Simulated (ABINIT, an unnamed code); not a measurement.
# Quasiparticle gap of Sr2GaSbO6 (Fm-3m) in ABINIT, part 2 of 2

Wanted: ground state, empty states, screening and self-energy for Sr2GaSbO6 (Fm-3m).

ABINIT 10.8.3; LDA and many-body steps on it, plane waves. Known limits of the many-body steps: not at the basis limit; exchange with frozen shells missing; no spin-orbit coupling; coarse k mesh.

So far. Step 2 (Ground state): The gap is direct, at Γ. Step 3 (Empty states on the mesh, 2×2×2 mesh, 114 bands): On this mesh the gap is 0.555 eV.

## (4) Screening, 2×2×2 mesh, 104 bands, screening to 98 eV

The RPA dielectric matrix is built and inverted for each q.

This step: RPA screening on LDA, plane waves, norm-conserving pseudopotentials.

Contents of run.abi:

```
acell 3*1.0 Angstrom
rprim 
  -0.000000000000 3.988719000000 3.988719000000
  3.988719000000 0.000000000000 3.988719000000
  3.988719000000 3.988719000000 0.000000000000
ntypat 4
znucl 38 31 51 8
natom 10
typat 1 1 2 3 4 4 4 4 4 4
xred 
  0.250000000000 0.250000000000 0.250000000000
  0.750000000000 0.750000000000 0.750000000000
  0.000000000000 0.000000000000 0.000000000000
  0.500000000000 0.500000000000 0.500000000000
  0.749888000000 0.250112000000 0.749888000000
  0.250112000000 0.250112000000 0.749888000000
  0.749888000000 0.749888000000 0.250112000000
  0.749888000000 0.250112000000 0.250112000000
  0.250112000000 0.749888000000 0.250112000000
  0.250112000000 0.749888000000 0.749888000000
pp_dirpath "pseudos"
pseudos "Sr.upf, Ga.upf, Sb.upf, O.upf"
ecut 36
ngkpt 2 2 2
nshiftk 1
shiftk 0 0 0
kptopt 1
chksymbreak 0
istwfk *1
occopt 1
irdwfk 1
optdriver 3
nband 104
ecuteps 3.6
inclvkb 2
awtr 1
symchi 1
indata_prefix "in"
outdata_prefix "out"
tmpdata_prefix "tmp"
```

Run with:

```bash
$ OMP_NUM_THREADS=1 mpirun -n 4 abinit run.abi > log
```

Numbers of over 12 decimals in the logs are rounded to 6 here.

What it wrote:

```text
.Version 10.8.3 of ABINIT. v10.8.2 released Aug 2026.

 Symmetries : space group Fm -3 m (#225); Bravais cF (face-center cubic)
[... echo of the input left out ...]
== DATASET  1 ==================================================================
-   mpi_nproc: 4, omp_nthreads: 1 (-1 if OMP is not activated)

--- !DatasetInfo
iteration_state: {dtset: 1, }
dimensions: {natom: 10, nkpt: 3, mband: 104, nsppol: 1, nspinor: 1, nspden: 1, mpw: 8904, }
cutoff_energies: {ecut:  36.0, pawecutdg:  -1.0, }
electrons: {nelect:   8.40000000E+01, charge:   0.00000000E+00, occopt:   1.00000000E+00, tsmear:   1.00000000E-02, }

 SCREENING: Calculation of the susceptibility and dielectric matrices

 Based on a program developped by R.W. Godby, V. Olevano, G. Onida, and L. Reining.
 Incorporated in ABINIT by V. Olevano, G.-M. Rignanese, and M. Torrent.
.Using double precision arithmetic ; gwpc =  8

[... cell and pseudopotentials left out ...]
--------------------------------------------------------------------------------

 ==== K-mesh for the wavefunctions ====
 Number of points in the irreducible wedge :     3
[... list of points left out ...]
 Together with 48 symmetry operations and time-reversal symmetry
 yields     8 points in the full Brillouin Zone.

 ==== Q-mesh for the screening function ====
 Number of points in the irreducible wedge :     3
[... list of points left out ...]
 Together with 48 symmetry operations and time-reversal symmetry
 yields     8 points in the full Brillouin Zone.

 setmesh: FFT mesh size selected  =    40x   40x   40
          total number of points  =        64000

 vcoul_init : cutoff-mode = AUXILIARY_FUNCTION
 q-points for optical limit:   1
     1)      0.000010    0.000020    0.000030

- screening: taking advantage of time-reversal symmetry
- Maximum band index for partially occupied states nbvw = 42
- Remaining bands to be divided among processors   nbcw = 62
- Number of bands treated by each node ~15

 Number of electrons calculated from density =   84.0000; Expected =   84.0000
 average of density, n =  0.098074
 r_s =    1.3452
 omega_plasma =   30.2087 [eV]

 calculating chi0 at frequencies [eV] :
  1    0.000000E+00    0.000000E+00
  2    0.000000E+00    3.020868E+01

--------------------------------------------------------------------------------
  q-point number  1        q = ( 0.000000, 0.000000, 0.000000) [r.l.u.]
--------------------------------------------------------------------------------
[... chi0 elements left out ...]
 For q-point:  0.000010 0.000020 0.000030
  dielectric constant =   9.5428
  dielectric constant without local fields =   9.9966

  Average fulfillment of the sum rule on Im[epsilon] for q-point    1 :     34.22  [%]
[... wings left out ...]
  q-point number  2        q = ( 0.500000, 0.000000, 0.000000) [r.l.u.]
--------------------------------------------------------------------------------
[... chi0 elements left out ...]
  Average fulfillment of the sum rule on Im[epsilon] for q-point    2 :     41.65  [%]

 [... 1 further q-points ...]
```

This step gave:

```
ε∞ with local fields, on this mesh, along the program's q direction : 9.543
the same without local fields                                       : 9.997
plasma frequency                                                    : 30.21 eV
plane waves in the screening matrix                                 : 283
```

Local fields lower ε∞ by 5 %. On a Γ-centred mesh this coarse the value itself is usually too large, while a short band sum pulls it down.

## (5) Self-energy, 2×2×2 mesh, 104 bands, screening to 98 eV

The self-energy is evaluated for the states that the input lists, and the levels follow from it, in one-shot runs by the linearised quasiparticle equation.

This step: G0W0 on LDA, plane waves, norm-conserving pseudopotentials.

run.abi, as its differences from that of step 4:

```diff
@@ -31,8 +31,15 @@
 irdwfk 1
-optdriver 3
+optdriver 4
 nband 104
+gwcalctyp 0
+ecutsigx 36
+symsigma 1
+nkptgw 1
+kptgw 
+  0.0000000000 0.0000000000 0.0000000000
+bdgw 
+  40 45
 ecuteps 3.6
-inclvkb 2
-awtr 1
-symchi 1
+irdscr 1
+ppmodel 1
 indata_prefix "in"
```

What it wrote:

```text
.Version 10.8.3 of ABINIT. v10.8.2 released Aug 2026.

 Symmetries : space group Fm -3 m (#225); Bravais cF (face-center cubic)
[... echo of the input left out ...]
== DATASET  1 ==================================================================
-   mpi_nproc: 4, omp_nthreads: 1 (-1 if OMP is not activated)

--- !DatasetInfo
iteration_state: {dtset: 1, }
dimensions: {natom: 10, nkpt: 3, mband: 104, nsppol: 1, nspinor: 1, nspden: 1, mpw: 8904, }
cutoff_energies: {ecut:  36.0, pawecutdg:  -1.0, }
electrons: {nelect:   8.40000000E+01, charge:   0.00000000E+00, occopt:   1.00000000E+00, tsmear:   1.00000000E-02, }

 SIGMA: Calculation of the GW corrections

 Based on a program developped by R.W. Godby, V. Olevano, G. Onida, and L. Reining.
 Incorporated in ABINIT by V. Olevano, G.-M. Rignanese, and M. Torrent.
.Using double precision arithmetic ; gwpc =  8

[... cell and pseudopotentials left out ...]
--------------------------------------------------------------------------------

 ==== K-mesh for the wavefunctions ====
 Number of points in the irreducible wedge :     3
[... list of points left out ...]
 Together with 48 symmetry operations and time-reversal symmetry
 yields     8 points in the full Brillouin Zone.

 ==== Q-mesh for screening function ====
 Number of points in the irreducible wedge :     3
[... list of points left out ...]
 Together with 48 symmetry operations and time-reversal symmetry
 yields     8 points in the full Brillouin Zone.

 vcoul_init : cutoff-mode = AUXILIARY_FUNCTION
 q-points for optical limit:   1
     1)      0.000010    0.000020    0.000030
 setmesh: FFT mesh size selected  =    60x   60x   60
          total number of points  =       216000

 Number of electrons calculated from density =   84.0000; Expected =   84.0000
 average of density, n =  0.098074
 r_s =    1.3452
 omega_plasma =   30.2087 [eV]

 === KS Band Gaps ===
  >>>> For spin  1
   Minimum direct gap =   0.5546 [eV], located at k-point      :   0.0000  0.0000  0.0000
   Fundamental gap    =   0.5546 [eV], Top of valence bands at :   0.0000  0.0000  0.0000
                                       Bottom of conduction at :   0.0000  0.0000  0.0000
 SIGMA fundamental parameters:
 PLASMON POLE MODEL  1
 number of plane-waves for SigmaX                 8801
 number of plane-waves for SigmaC and W            283
 number of plane-waves for wavefunctions          8801
 number of bands                                   104
 number of independent spin polarizations            1
 number of spinorial components                      1
 number of k-points in IBZ                           3
 number of q-points in IBZ                           3
 number of symmetry operations                      48
 number of k-points in BZ                            8
 number of q-points in BZ                            8
 number of frequencies for dSigma/dE                 9
 frequency step for dSigma/dE [eV]                0.25
 number of omega for Sigma on real axis              0
 max omega for Sigma on real axis  [eV]           0.00
 zcut for avoiding poles [eV]                     0.10

 EPSILON^-1 parameters (SCR file):
 dimension of the eps^-1 matrix on file            283
 dimension of the eps^-1 matrix used               283
 number of plane-waves for wavefunctions          8801
 number of bands                                   104
 number of q-points in IBZ                           3
 number of frequencies                               2
 number of real frequencies                          1
 number of imag frequencies                          1

 matrix elements of self-energy operator (all in [eV])

 Perturbative Calculation

--- !SelfEnergy_ee
iteration_state: {dtset: 1, }
kpoint     : [   0.000,    0.000,    0.000, ]
spin       : 1
KS_gap     :    0.555
QP_gap     :    1.921
Delta_QP_KS:    1.366
data: !SigmaeeData |
     Band     E0 <VxcDFT>   SigX SigC(E0)      Z dSigC/dE  Sig(E)    E-E0       E
       40   5.856 -19.904 -25.118   5.440   0.781  -0.281 -19.727   0.177   6.032
       41   5.856 -19.904 -25.118   5.440   0.781  -0.281 -19.727   0.177   6.032
       42   5.856 -19.904 -25.118   5.440   0.781  -0.281 -19.727   0.177   6.032
       43   6.410 -16.760 -12.416  -2.485   0.830  -0.205 -15.217   1.543   7.953
       44  11.121 -10.799  -5.229  -3.391   0.858  -0.165  -8.929   1.871  12.991
       45  11.121 -10.799  -5.229  -3.391   0.858  -0.165  -8.929   1.871  12.991

== END DATASET(S) ==============================================================
================================================================================

 -outvars: echo values of variables after computation  --------
           etotal      0.0000000000E+00
            nband         104
             nkpt           3
          spgroup         225
 [... the other variables as echoed above ...]

 Calculation completed.
```

This step gave:

* G0W0 gap on the points computed: 1.921 eV
* starting gap on the mesh: 0.5546 eV
* k of the valence top: 0, 0, 0
* k of the conduction bottom: 0, 0, 0
* Z at the valence top: 0.781
* Z at the conduction bottom: 0.83
* least direct G0W0 gap on the computed points: 1.921 eV

The gap on the mesh goes from 0.55 eV to 1.92 eV, a correction of +1.37 eV.

Limits: finite bands, cutoff and mesh; exchange with frozen shells missing; no spin-orbit coupling; coarse k mesh. v1 is the top filled band, c1 the lowest empty one. The levels before and after the correction (eV, zero at the valence-band top of each column):

```csv
,conduction bottom,valence top
Kohn-Sham,0.55,0.00
G0W0,1.92,0.00
```

```csv
,level,energy (eV)
Kohn-Sham,Γ v3-v1,0.000
Kohn-Sham,Γ c1,0.555
Kohn-Sham,Γ c2-c3,5.265
G0W0,Γ v3-v1,0.000
G0W0,Γ c1,1.921
G0W0,Γ c2-c3,6.959
```

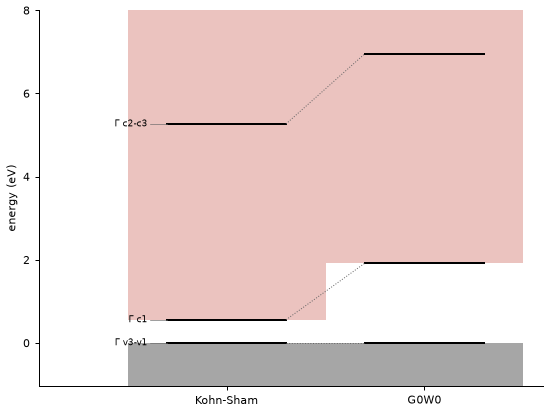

Levels before and after the correction. Shaded: valence and conduction bands.

## (7) Outcome

```json
{
  "LDA gap": "0.55 eV, direct",
  "G0W0 gap on the mesh": "1.92 eV",
  "GW settings": "2×2×2 mesh, 104 bands, screening to 98 eV, Godby-Needs plasmon pole",
  "known limits": "not at the basis limit; exchange with frozen shells missing; no spin-orbit coupling; coarse k mesh"
}
```

In words: G0W0 moves the gap on the mesh from 0.55 eV to 1.92 eV (+1.37 eV), with Z of 0.78 and 0.83 at the edges. Local fields lower the RPA ε∞ on this mesh from 10.00 to 9.54; a Γ-centred mesh this coarse tends to raise both, most where the direct gap is narrow, while a short band sum lowers them. Only 1 of the mesh's irreducible points was corrected, so a valley elsewhere could overtake. The dearest step here is «ground state». Bands and cutoff are finite, so the gap is not at the basis limit. The miss can reach some tenths of an eV and take either sign; the mesh is an error of its own. In the G0W0 run levels were corrected at 1 k point alone, so a gap called «on the mesh» is the least over those, and an edge elsewhere would be missed. The 2×2×2 mesh is coarse for this cell, which bears on the long-range parts of exchange and screening. The norm-conserving file of at least one element keeps a d shell over frozen s and p shells of the same row. Exchange with those shells is missing from the self-energy, an error of 0.3 to 0.9 eV in cases checked, whose sign depends on which edge lies on those atoms. The many-body steps are scalar-relativistic: spin-orbit coupling is not in them.

[Paths, hosts, dates, memory and timing lines, banners, echoed tables and standing remarks are left out of the program output.]

[Logs are printed without paths, hosts, clocks, repeated set-up lines and the standing remarks that a program may print on its own settings, such as how far it seeks lower states.]

[Runs of the session that timed out or met a known fault of the program may be left out.]

[Hosts, paths, dates, database ids (printed as entryN), source tags and the programs' standing remarks are cut or masked in the printed files.]

[G0W0 gaps are taken among the corrected bands and points alone; a level outside them can change the order at an edge.]

[Where the unnamed code stands beside ABINIT at settings called matched, ABINIT's density can come from a denser mesh and the files from another edition; pairs whose starting gaps differed by over 0.03 eV were left out, so agreement reads better than it is.]
